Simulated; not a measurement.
# Atoms in Sr₃Hg₂

Sr₃Hg₂ in the tetragonal space group P4/mbm, a = 8.643 Å and c = 4.419 Å. The picture shows the structure after relaxing cell and atoms with LDA.

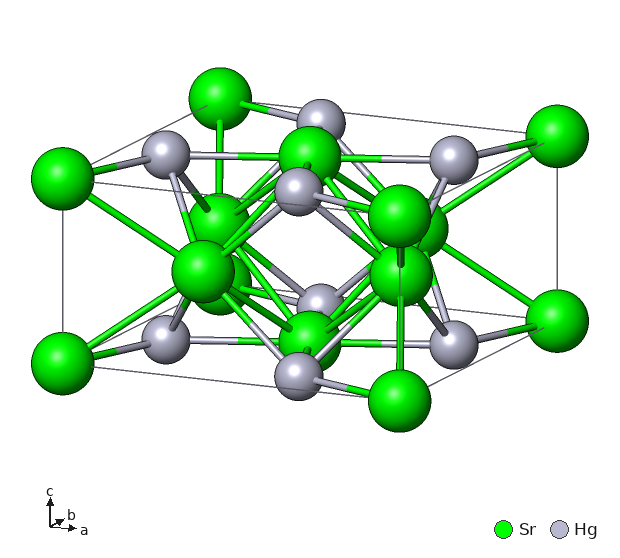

The frame is the conventional cell.

Of the 6 Sr atoms in the cell, 2 have eight Sr and four Hg neighbours, four at 3.35 Å and eight at 3.94 Å. The other 4 have six Hg and five Sr neighbours, six at 3.36–3.37 Å and five at 3.82–3.94 Å. Each Hg has eight Sr neighbours, 3.35–3.37 Å away.

With 2 formula units in a cell of 330.2 Å³ the density is 6.68 g/cm³. The structure is taken as given: this run doesn't tell whether it is the form that the compound takes at room conditions.

Measured cost: 77 s on 1 thread of AMD EPYC 9R45 (Zen 5), shared host (cell relaxation, LDA, Sr3Hg2, 10 atoms, k-mesh 5×5×9, cutoff 420 eV).
